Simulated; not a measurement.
# Lattice vibrations of Hf along high-symmetry lines

Hafnium (Hf) in the hexagonal space group P6₃/mmc; a = 3.205 Å and c = 5.074 Å. Frequencies computed with PBE by linear response on a 3 × 3 × 2 mesh of wavevectors. The density of states beside it is slightly smoothed.

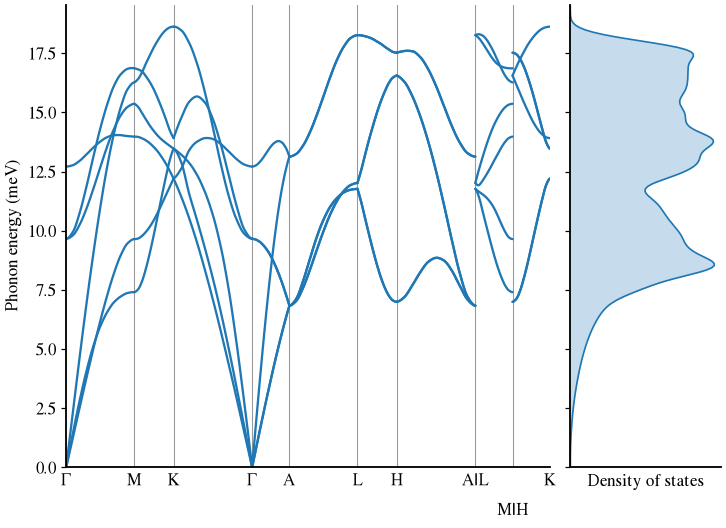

The highest frequency on these lines is 18.6 meV, at K. Along Γ–A, for example, the two lowest branches coincide: they are the transverse acoustic pair, which reaches 6.8 meV at A. At 300 K the thermal energy kT corresponds to 25.9 meV; the harmonic heat capacity then reaches 98 % of the classical 3R per mole of atoms. The zero-point energy comes to 18.6 meV per atom.

Measured cost: 4.5 min on 4 threads of Intel Xeon 6975P-C (Granite Rapids), shared host (DFPT phonons and electron-phonon coupling, PBE, Hf, 2 atoms, k-mesh 12×12×6, cutoff 680.3 eV, q-mesh 3×3×2).
